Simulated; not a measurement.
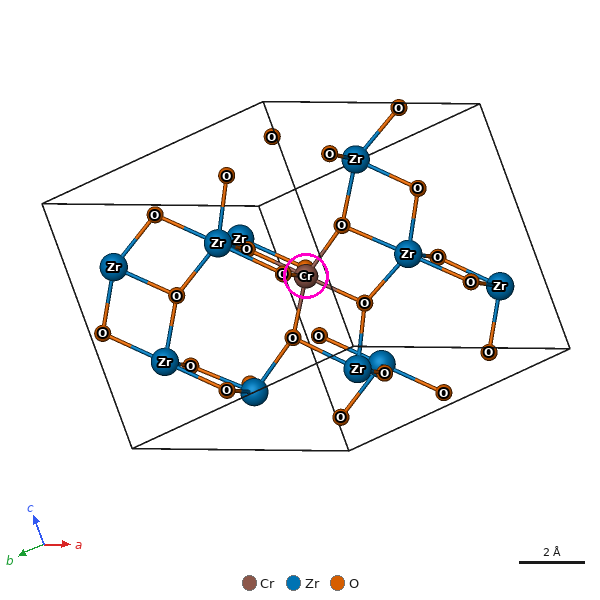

Structure drawing (ball-and-stick), viewed from a general direction. One supercell is framed, with atoms on its boundary repeated. The host is ZrO$_{2}$, in a cell of 30 sites, and the cell is neutral. A ring marks the defect's site.

### Spot the defect.

Chromium on a zirconium site (a substitutional impurity). It is bonded to six O in a distorted octahedral arrangement at about 2.0 Å. Not all metal-metal contacts are counted.

All computed values are from DFT PBE, scalar-relativistic, plane waves, PAW. Settings: wavefunction cutoff 420 eV, a 2×2×2 grid in reciprocal space, Gaussian smearing of 0.01 eV, collinear spins.

### Is there a net moment in the defective cell?

Yes, 2.0 μB in the cell.

The atoms were relaxed in the host's cell with DFT PBE, scalar-relativistic, plane waves, PAW.

The PBE relaxation behind this (30 atoms in its input) took 53 s (wall time) on 4 threads of Arm Neoverse V1, with a peak memory of 1.7 GiB. The machine was shared, and the program was a development build.
